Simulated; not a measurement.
# Structure of BaSi₂

BaSi₂, orthorhombic, space group Pnma (No. 62), a = 8.726 Å, b = 6.565 Å and c = 11.232 Å. This is the relaxed structure, by LDA.

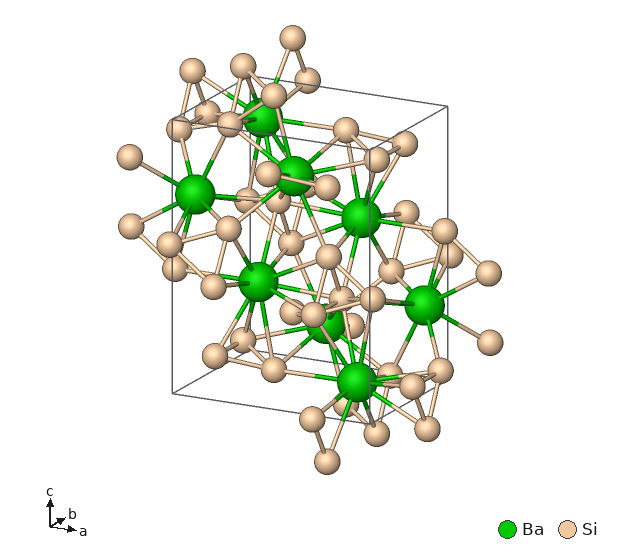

The frame is the conventional cell. Atoms beyond the cell are drawn where they complete the neighbours of those inside.

Of the 8 Ba atoms in the cell, 4 have nine Si neighbours, six at 3.29–3.34 Å and three at 3.45–3.50 Å. The other 4 have 11 Si neighbours, 3.34–3.68 Å away. Each Si is bound to five Ba and three Si. The bonds link all atoms into one three-dimensional net.

The conventional cell holds 8 formula units in 643.5 Å³, which makes a density of 3.99 g/cm³.

Run time: 7.5 min on 8 threads of Arm Neoverse N1, shared host (cell relaxation, LDA, BaSi2, 24 atoms, k-mesh 4×4×2, cutoff 770 eV).
